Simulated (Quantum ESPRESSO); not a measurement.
# KBr: electron bands

KBr (space group Fm3̄m, No. 225); a = 6.600 Å. These bands were taken from a PBE calculation by Quantum ESPRESSO (a plane-wave cutoff of 1034 eV). Dots are the computed points. Zero is the top of the valence band.

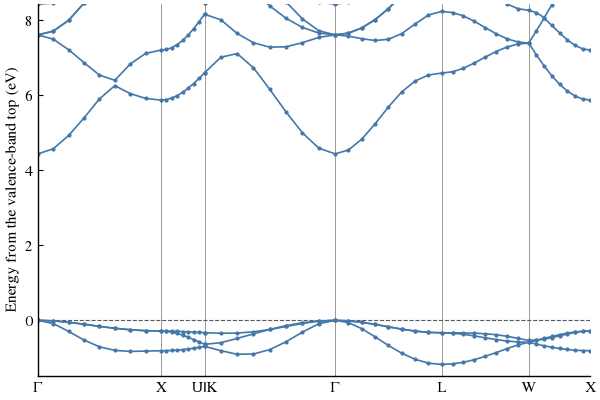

Both band edges lie at Γ on this path. The smallest gap on the path, 4.44 eV, is a vertical one to within 0.01 eV. The uppermost set of filled bands, three in number, spans 1.2 eV on these lines. Gaps from PBE tend to fall short of measured ones, often by a third or more. The run leaves out spin–orbit coupling, which splits some of these bands by up to a few tenths of an eV.

Measured cost of this study's runs, whether or not they are used above (Quantum ESPRESSO's pw.x, PBE, KBr, 2 atoms, cutoff 76 Ry), all on 4 MPI ranks of Arm Neoverse V1, shared host:

| run | k-mesh | wall time |
| --- | --- | --- |
| SCF | 6×6×6 | 9.8 s |
| bands at fixed density | – | 9.9 s |

Each time is that of one step. Some steps read the files of earlier runs, which need not all be listed here.

[This study's Quantum ESPRESSO runs used version 7.5.]
